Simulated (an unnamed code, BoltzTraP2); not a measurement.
# Band extrema and thermoelectric coefficients of CdTe, part 2 of 3

Aim: where do the bands of CdTe have their extrema, how heavy are electrons and holes, and what Seebeck coefficient follows?

unnamed code; DFT LDA, scalar-relativistic, plane waves, PAW.

So far, gap on the ground-state mesh (eV): step 2 (a first look on a coarse mesh) 0.434; step 3 (relaxing cell and atoms, k-mesh 9×9×6, smearing width 0.02 eV) 0.653. The relaxed cell has a = 4.524, c = 7.428 Å (conventional setting).

### 4. Tight relaxation

The runs that follow take small differences, which need a base closer to rest than an ordinary relaxation gives.

Contents of input.yaml:

```yaml
crystal:
  lattice:
    - [4.5244799247, 2.819e-07, 0.0]
    - [-2.2622402065, 3.9183144127, 0.0]
    - [0.0, 0.0, 7.427892866]
  atoms:
    - { symbol: Cd, position: [0.3333333333, 0.6666666667, 0.0004226361] }
    - { symbol: Cd, position: [0.6666666667, 0.3333333333, 0.5004226361] }
    - { symbol: Te, position: [0.3333333333, 0.6666666667, 0.3745773639] }
    - { symbol: Te, position: [0.6666666667, 0.3333333333, 0.8745773639] }
kpoints:
  mp_grid: { grid: [9, 9, 6] }
hamiltonian:
  xc: lda
scf:
  occupations: { method: fixed }
output:
  forces: true
  stress: true
  eigenvalues: true
  write_density: true
  write_potential: true
  elf: true
  volumetric_format: npy
relax:
  adjacent_minimum: "off"
  f_tol: 0.001
  max_steps: 60
  cell: { stress_tol: 0.01 }
```

Command:

```
> dft run input.yaml --threads 2 --pin off --max-ram 5120MiB --backend cpu --events-out ev --progress --plain --runs-dir out
```

Numbers of over 12 decimals in the logs are rounded to 6 here.

What it wrote:

```text
[...]
Crystal: 4 atoms, lattice volume = 131.684 Å³
Basis set: ecut = 420 eV, 2563 PW (Γ)
Bands: 44, of which v1, the nominal top of the filled ones, is band 36 counted from 1 (35 counted from 0)
Symmetry: 12 space group operations
[...]
k-points: 48 of 486 (time reversal used)
[...]
SCF iter   1: F=—  HF=-29891.621681 eV  |F-HF|=—  |Δ(HF+E_count)|=         —  Δρ=6.46e-3  dr2=4.02e-2  ethr=1.77e-3  ⟨swp⟩=5.0  Hψ=6693  notcnv=0  defer=286
[...]
SCF iter   7: F=-29891.607675 eV  HF=-29891.607675 eV  |F-HF|=3.54e-9  |Δ(HF+E_count)|=   1.94e-7  Δρ=3.48e-6  dr2=1.64e-8  ethr=1.39e-10  ⟨swp⟩=16.9  Hψ=17262  notcnv=0
SCF 1 converged in 7 iterations: F = -29891.607675 eV  dr2 = 1.64e-8
[...]
relax step   1: F+E_penalty+E_count = -29891.60767460 eV  Δ(F+E_penalty+E_count) = +0.000e0 eV  max|allowed force component| = 1.866e-4 eV/Å  Δτ_max = 0.0000 Å  P = -0.012 GPa  Ω = 131.684 Å³  (7 SCF iters, dr2 threshold 1.00e-7 eV, accepted)
Crystal: 4 atoms, lattice volume = 131.625 Å³
[...]
SCF iter   5: F=-29891.607686 eV  HF=-29891.607686 eV  |F-HF|=7.28e-12  |Δ(HF+E_count)|=  3.64e-11  Δρ=1.73e-7  dr2=4.72e-11  ethr=1.00e-12  ⟨swp⟩=10.1  Hψ=12326  notcnv=0
SCF 2 converged in 5 iterations: F = -29891.607686 eV  dr2 = 4.72e-11
relax step   2: F+E_penalty+E_count = -29891.60768551 eV  Δ(F+E_penalty+E_count) = -1.091e-5 eV  max|allowed force component| = 1.889e-5 eV/Å  Δτ_max = 0.0001 Å  P = +0.009 GPa  Ω = 131.625 Å³  energy of the carried Pulay correction = +1.035e-5 eV  (5 SCF iters, dr2 threshold 3.76e-10 eV, accepted)
[...]
SCF iter   1: F=—  HF=-29891.607674 eV  |F-HF|=—  |Δ(HF+E_count)|=         —  Δρ=9.28e-7  dr2=7.75e-10  ethr=2.53e-7  ⟨swp⟩=3.7  Hψ=11822  notcnv=0  defer=286
eigensolver tolerance schedule: the retry pair's looser diagonalisation over-reported the residual by 235288.24 of it (diagonalisation noise at an unbounded share of the residual, at the tolerance the schedule requests for it); recorded, not acted on — ethr = c·dr2/N_el stays at c = 1.0e-1
[...]
SCF iter   2: F=—  HF=-29891.607677 eV  |F-HF|=—  |Δ(HF+E_count)|=   2.54e-6  Δρ=6.15e-7  dr2=3.70e-10  ethr=1.08e-12  ⟨swp⟩=4.0  Hψ=6262  notcnv=0  defer=285
[...]
SCF iter   5: F=-29891.607677 eV  HF=-29891.607677 eV  |F-HF|=0.00e0  |Δ(HF+E_count)|=  7.28e-12  Δρ=1.39e-8  dr2=5.38e-13  ethr=1.00e-12  ⟨swp⟩=13.6  Hψ=12453  notcnv=0
SCF 3 converged in 5 iterations: F = -29891.607677 eV  dr2 = 5.38e-13
relax step   3: F+E_penalty+E_count = -29891.60767652 eV  Δ(F+E_penalty+E_count) = +8.996e-6 eV  max|allowed force component| = 1.824e-5 eV/Å  Δτ_max = 0.0000 Å  P = +0.009 GPa  Ω = 131.625 Å³  stress off target by 9.45e-3 GPa  SCF on the basis re-selected at this cell (its energy is not comparable with the rows above)  (5 SCF iters)
[...]
SCF converged after 5 iterations
Free energy (F): -29891.607677 eV
[...]
Internal energy: -29891.607677 eV  (E = F + TS)
E sigma→0 (E₀):  -29891.607677 eV
Fermi energy:    7.645087 eV
[...]
--- Forces (eV/Å), atoms counted from 1 ---
  atom   1  Cd     0.00000000    -0.00000000    -0.00001871
  atom   2  Cd    -0.00000000     0.00000000    -0.00001871
  atom   3  Te    -0.00000000    -0.00000000     0.00001776
  atom   4  Te     0.00000000     0.00000000     0.00001776
  max |Σ_I F_I| component: 1.90e-6 eV/Å
--- Stress (GPa, compression-positive) ---
        0.008795      -0.000000       0.000000
       -0.000000       0.008795       0.000000
       -0.000000      -0.000000       0.009445
  P = ⅓ Tr σ = 0.0090 GPa (0.090 kbar)
--- Band table (eV; the first three rows and the last of 48) ---
  k-point 0: bands = [... 32 lower, 6.7886, 7.5581, 7.6451, 7.6451, 8.2997, 9.1498, 12.0822, 12.0822, ... 4 higher]
  k-point 1: bands = [... 32 lower, 6.8388, 6.8388, 7.5786, 7.5786, 8.9697, 9.2080, 12.1369, 12.1369, ... 4 higher]
  k-point 2: bands = [... 32 lower, 6.9802, 6.9802, 7.4051, 7.4051, 9.3700, 9.5434, 12.1543, 12.3001, ... 4 higher]
  k-point 47: bands = [... 32 lower, 4.9683, 4.9683, 6.3780, 6.3780, 10.4397, 10.4397, 12.5146, 12.5146, ... 4 higher]
--- Relaxed structure (2 steps of the walk, 2 accepted, 1 SCFs on fresh bases) ---
[...]
cell:  # Å, volume = 131.6249 Å³
    - [4.523693, 2.818610574205469e-7, 0]
    - [-2.261847, 3.917633, 0]
    - [0, 0, 7.427133]
  atoms:
    - { symbol: Cd, position: [0.333333, 0.666667, 0.000433962] }
    - { symbol: Cd, position: [0.666667, 0.333333, 0.500434] }
    - { symbol: Te, position: [0.333333, 0.666667, 0.374566] }
    - { symbol: Te, position: [0.666667, 0.333333, 0.874566] }
```

The job ended after 78 s (2 threads of Arm Neoverse N1, shared host; peak memory 0.49 GiB; 2.6 min of CPU time).

Little changed from the start: no atom moved by 0.005 Å and no cell edge by 0.1 %.

Numbers from this step:

```yaml
pressure: 0.009012 GPa
volume_per_atom: 32.91 Å³
gap_on_the_ground_state_mesh: 0.6547 eV
direct_gap_on_the_ground_state_mesh: 0.6547 eV
```

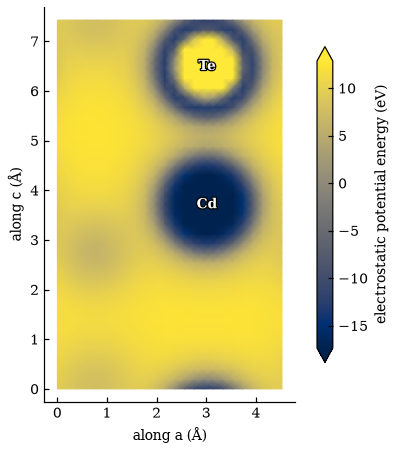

Electrostatic potential energy in the ac plane at fractional y = 0.333, with atoms of Cd and Te within 0.2 Å of it. With pseudopotentials it is smooth inside the atoms' cores, unlike the true potential.

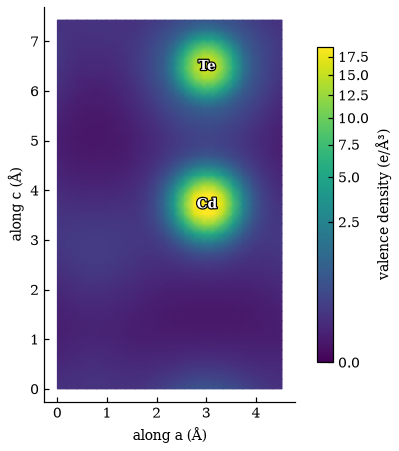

Valence density in the ac plane at fractional y = 0.333, with atoms of Cd and Te within 0.2 Å of it. It is the smooth field of the valence electrons, not physical close to the nuclei. The colour scale is stretched toward low values.

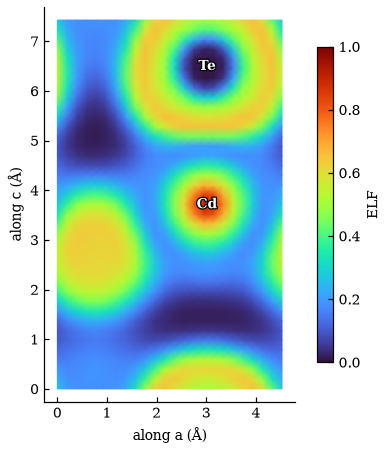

ELF in the ac plane at fractional y = 0.333, with atoms of Cd and Te within 0.2 Å of it. It is the smooth field of the valence electrons, not physical close to the nuclei.

### 5. Band mesh and path

Transport needs the bands over the whole zone. They are solved at fixed density on 18×18×8 points, with empty bands.

Contents of input.yaml:

```yaml
crystal:
  lattice:
    - [4.5236933294, 2.819e-07, 0.0]
    - [-2.2618469088, 3.9176332013, 0.0]
    - [0.0, 0.0, 7.4271334349]
  atoms:
    - { symbol: Cd, position: [0.3333333333, 0.6666666667, 0.000433962] }
    - { symbol: Cd, position: [0.6666666667, 0.3333333333, 0.500433962] }
    - { symbol: Te, position: [0.3333333333, 0.6666666667, 0.374566038] }
    - { symbol: Te, position: [0.6666666667, 0.3333333333, 0.874566038] }
kpoints:
  mp_grid: { grid: [9, 9, 6] }
  band_path:
    path:
      - [[0.0, 0.0, 0.0], [0.5, 0.0, 0.0], [0.33333333, 0.33333333, 0.0], [0.0, 0.0, 0.0], [0.0, 0.0, 0.5], [0.5, 0.0, 0.5], [0.33333333, 0.33333333, 0.5], [0.0, 0.0, 0.5]]
      - [[0.5, 0.0, 0.5], [0.5, 0.0, 0.0]]
      - [[0.33333333, 0.33333333, 0.5], [0.33333333, 0.33333333, 0.0]]
    npoints: 8
hamiltonian:
  xc: lda
scf:
  occupations: { method: gaussian, width: 0.01 }
  n_extra_bands: 10
output:
  eigenvalues: true
  boltztrap: { nscf_kmesh: [18, 18, 8] }
checkpoint:
  read: start.run
  write: ck
  compress: false
  write_wavefunctions: false
  write_every: 100000
```

What it wrote:

```text
[...]
Crystal: 4 atoms, lattice volume = 131.625 Å³
Basis set: ecut = 420 eV, 2563 PW (Γ)
Bands: 46, of which v1, the nominal top of the filled ones, is band 36 counted from 1 (35 counted from 0)
Symmetry: 12 space group operations
[...]
k-points: 48 of 486 (time reversal used)
[...]
SCF iter   3: F=-29891.607677 eV  HF=-29891.607677 eV  |F-HF|=4.37e-11  |Δ(HF+E_count)|=  2.91e-11  Δρ=1.94e-7  dr2=3.90e-11  ethr=1.00e-12  ⟨swp⟩=1.0  Hψ=4608  notcnv=0
SCF 1 converged in 3 iterations: F = -29891.607677 eV  dr2 = 3.90e-11
[...]
NSCF: frozen V_eff on 75 k-points
[...]
SCF converged after 3 iterations
Free energy (F): -29891.607677 eV
[...]
Internal energy: -29891.607677 eV  (E = F + TS)
E sigma→0 (E₀):  -29891.607677 eV
Fermi energy:    7.972471 eV
[...]
--- Band table (eV; the first three rows and the last of 48) ---
  k-point 0: bands = [... 32 lower, 6.7886, 7.5581, 7.6451, 7.6451, 8.2997, 9.1498, 12.0822, 12.0822, ... 6 higher]
  k-point 1: bands = [... 32 lower, 6.8388, 6.8388, 7.5786, 7.5786, 8.9697, 9.2080, 12.1369, 12.1369, ... 6 higher]
  k-point 2: bands = [... 32 lower, 6.9802, 6.9802, 7.4051, 7.4051, 9.3700, 9.5434, 12.1543, 12.3001, ... 6 higher]
  k-point 47: bands = [... 32 lower, 4.9683, 4.9683, 6.3780, 6.3780, 10.4397, 10.4397, 12.5146, 12.5146, ... 6 higher]
```

Run time: 2.1 min. Hardware: 2 threads; peak memory 0.73 GiB; 4.1 min of CPU time.

Electronic bands along the path, in eV, zero at the Fermi level of the run; v1 is the highest filled band, c1 the lowest empty one:

| point | v4 | v3 | v2 | v1 | c1 | c2 | c3 | c4 |
| --- | --- | --- | --- | --- | --- | --- | --- | --- |
| Γ | -1.18 | -0.41 | -0.33 | -0.33 | 0.33 | 1.18 | 4.11 | 4.11 |
| M | -3.24 | -2.33 | -1.89 | -1.18 | 1.96 | 2.26 | 3.63 | 4.78 |
| K | -3.59 | -2.44 | -2.44 | -2.23 | 2.78 | 3.86 | 3.86 | 6.05 |
| Γ | -1.18 | -0.41 | -0.33 | -0.33 | 0.33 | 1.18 | 4.11 | 4.11 |
| A | -0.79 | -0.79 | -0.79 | -0.79 | 1.59 | 1.59 | 4.59 | 4.59 |
| L | -1.88 | -1.88 | -1.82 | -1.82 | 1.78 | 1.78 | 3.36 | 3.36 |
| H | -3.00 | -3.00 | -1.59 | -1.59 | 2.47 | 2.47 | 4.54 | 4.54 |
| A | -0.79 | -0.79 | -0.79 | -0.79 | 1.59 | 1.59 | 4.59 | 4.59 |
| jump to L | -1.88 | -1.88 | -1.82 | -1.82 | 1.78 | 1.78 | 3.36 | 3.36 |
| M | -3.24 | -2.33 | -1.89 | -1.18 | 1.96 | 2.26 | 3.63 | 4.78 |
| jump to H | -3.00 | -3.00 | -1.59 | -1.59 | 2.47 | 2.47 | 4.54 | 4.54 |
| K | -3.59 | -2.44 | -2.44 | -2.23 | 2.78 | 3.86 | 3.86 | 6.05 |

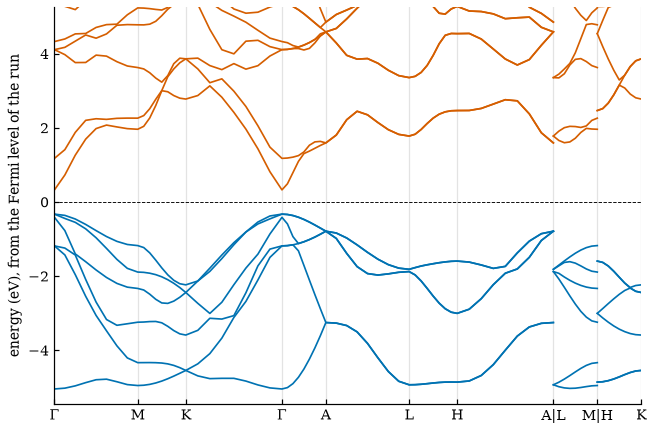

Electronic bands along the path; lines of filled and empty bands in two colours.

The path shows a direct gap of 0.65 eV (valence top at Γ, conduction bottom at Γ).

### 6. Effective masses

Central differences along 13 directions give the curvature at each extremum. Two step lengths are used, which the caption names.

input.yaml, the sections that differ from step 5:

```yaml
kpoints:
  mp_grid: { grid: [9, 9, 6] }
output:
  eigenvalues: true
  eigenstates:
    kpoints:
      - [0.0, 0.0, 0.0]
      - [0.005759745, -0.002879873, 0.0]
      - [0.0, 0.004988086, 0.0]
      - [0.0, 0.0, 0.00945652]
      - [0.004072755, 0.001490731, 0.0]
      - [0.004072755, -0.005563487, 0.0]
      - [0.004072755, -0.002036378, 0.006686769]
      - [0.004072755, -0.002036378, -0.006686769]
      [... 98 more points cut here ...]
# crystal, hamiltonian, scf, checkpoint: as in step 5
```

What it wrote:

```text
[...]
Crystal: 4 atoms, lattice volume = 131.625 Å³
Basis set: ecut = 420 eV, 2563 PW (Γ)
Bands: 46, of which v1, the nominal top of the filled ones, is band 36 counted from 1 (35 counted from 0)
Symmetry: 12 space group operations
[...]
k-points: 48 of 486 (time reversal used)
[...]
SCF iter   3: F=-29891.607677 eV  HF=-29891.607677 eV  |F-HF|=4.37e-11  |Δ(HF+E_count)|=  2.91e-11  Δρ=1.94e-7  dr2=3.90e-11  ethr=1.00e-12  ⟨swp⟩=1.0  Hψ=4608  notcnv=0
SCF 1 converged in 3 iterations: F = -29891.607677 eV  dr2 = 3.90e-11
[...]
SCF converged after 3 iterations
Free energy (F): -29891.607677 eV
[...]
Internal energy: -29891.607677 eV  (E = F + TS)
E sigma→0 (E₀):  -29891.607677 eV
Fermi energy:    7.972471 eV
[...]
--- Band table (eV; the first three rows and the last of 48) ---
  k-point 0: bands = [... 32 lower, 6.7886, 7.5581, 7.6451, 7.6451, 8.2997, 9.1498, 12.0822, 12.0822, ... 6 higher]
  k-point 1: bands = [... 32 lower, 6.8388, 6.8388, 7.5786, 7.5786, 8.9697, 9.2080, 12.1369, 12.1369, ... 6 higher]
  k-point 2: bands = [... 32 lower, 6.9802, 6.9802, 7.4051, 7.4051, 9.3700, 9.5434, 12.1543, 12.3001, ... 6 higher]
  k-point 47: bands = [... 32 lower, 4.9683, 4.9683, 6.3780, 6.3780, 10.4397, 10.4397, 12.5146, 12.5146, ... 6 higher]
```

It took 70 s on 2 threads; peak memory 0.56 GiB; 2.3 min of CPU time.

Numbers from this step:

```
gap                             : 0.6547 eV
least direct gap at the extrema : 0.6547 eV
```

Principal masses from central differences at 0.008 and 0.03 1/Å; none where several bands meet, where no mass tensor could be fitted or where the gap at the point is too small for a parabola. Band extrema:

| band | point | k1 | k2 | k3 | valleys in the zone | degeneracy | E - E_VBM (eV) | direct gap there (eV) | m1 (m_e) | m2 (m_e) | m3 (m_e) | DOS mass of one valley (m_e) | conductivity mass (m_e) | non-parabolicity (1/eV) |
| --- | --- | --- | --- | --- | --- | --- | --- | --- | --- | --- | --- | --- | --- | --- |
| conduction | Γ | 0 | 0 | 0 | 1 | 1 | 0.6547 | 0.6547 | 0.0525 | 0.0561 | 0.0561 | 0.0549 | 0.0549 | 1.4 |
| valence | Γ | 0 | 0 | 0 | 1 | 2 | 0 | 0.6547 | - | - | - | - | - | - |

Cartesian directions of the cell. Directional masses, by row:

| band | point | branch from the edge | offset from the edge (eV) | m along 100 (m_e) | m along 010 (m_e) | m along 001 (m_e) | m along 110 (m_e) | m along 101 (m_e) | m along 011 (m_e) | m along 111 (m_e) |
| --- | --- | --- | --- | --- | --- | --- | --- | --- | --- | --- |
| conduction | Γ | 1 | 0 | 0.0561 | 0.0561 | 0.0526 | 0.0561 | 0.0543 | 0.0543 | 0.0549 |
| valence | Γ | 1 | 0 | 1.11 | 1.12 | 1.1 | 1.11 | 1.11 | 1.11 | 1.11 |
| valence | Γ | 2 | 0 | 0.0558 | 0.0558 | 1.1 | 0.0558 | 0.108 | 0.108 | 0.0827 |
| valence | Γ | 3 | 0.087 | 0.578 | 0.578 | 0.0495 | 0.578 | 0.0897 | 0.0897 | 0.124 |

Band alignment, in eV, zero at the valence-band maximum:

|  | energy (eV) |
| --- | --- |
| conduction Γ | 0.66 |
| valence Γ | 0.00 |
| valence Γ | 0.00 |
| valence Γ | -0.09 |

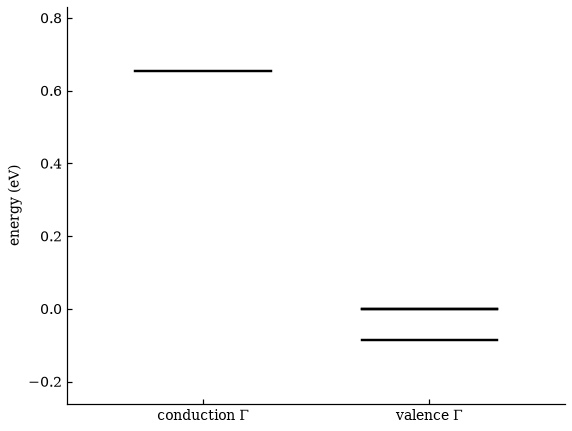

Band alignment.

The refined gap is 0.655 eV, within a few meV of the value on the ground-state mesh. Spin–orbit coupling is left out, and with these heavy atoms it can move the edges and change the masses.

(Continued in part 3 of 3.)

[Launcher and loader lines and one remark on files are left out of these logs.]

[Logs are printed without paths, hosts, clocks, repeated set-up lines and the standing remarks that a program may print on its own settings, such as how far it seeks lower states.]

[Hosts, paths, dates, database ids (printed as entryN), source tags and the programs' standing remarks are cut or masked in the printed files.]
